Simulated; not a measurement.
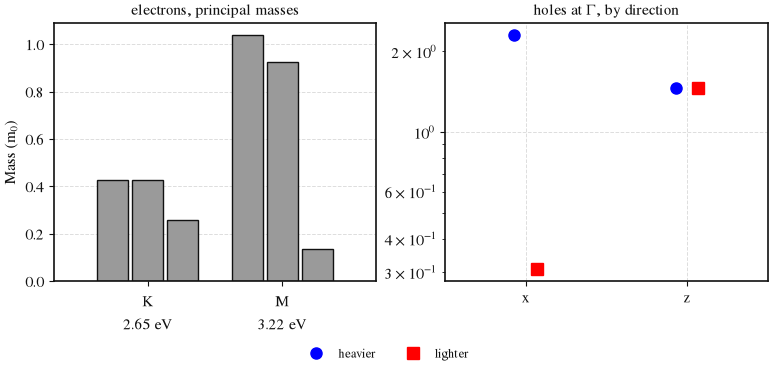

Effective masses at the band extrema of wurtzite SiC, space group P6_3mc (No. 186), 4 atoms in the cell, in a cell relaxed beforehand (a = 3.075 Å, c = 5.048 Å (hexagonal axes)), in units of the free-electron mass, from finite differences of the levels. Left, the three principal masses of each conduction valley, with its energy above the valence top; right, the masses of the bands that meet at the valence top.

Computed with an electronic-structure code: r2SCAN, built-in PAW set, no spin polarisation, no spin-orbit coupling, 8×8×6 k mesh, 500 eV cutoff, fixed occupations.

> What are the masses of the lowest valley?

It lies at K, 2.65 eV above the valence top, with one mass of 0.258 and two of 0.428. Its 2 equivalent valleys give a density-of-states mass N^(2/3) (m1 m2 m3)^(1/3) = 0.574.

> How do the hole masses depend on direction?

Along x (in the plane) 2.31 and 0.307; along z (along c) 1.47 and 1.47.

```csv
valley,energy (eV),valleys,m1,m2,m3
K,2.65,2,0.428,0.428,0.258
M,3.22,3,1.04,0.924,0.138
```

The PAW data sets were made with another functional. LDA, GGA and most meta-GGA functionals understate gaps. Without spin-orbit coupling the bands that meet at the top aren't the heavy and light holes of experiment. An understated gap makes light masses too light.

The run behind this (4 atoms in its input, 3 SCF iterations) needed 12 s of wall time on one thread of Arm Neoverse V1, with a peak memory of 0.36 GiB. Launch command: `dft run input.yaml --threads 1 --pin off --max-ram 3072MiB --backend cpu --events-out ev --progress --plain --runs-dir out`. The host was shared with other jobs. The program was a development build.
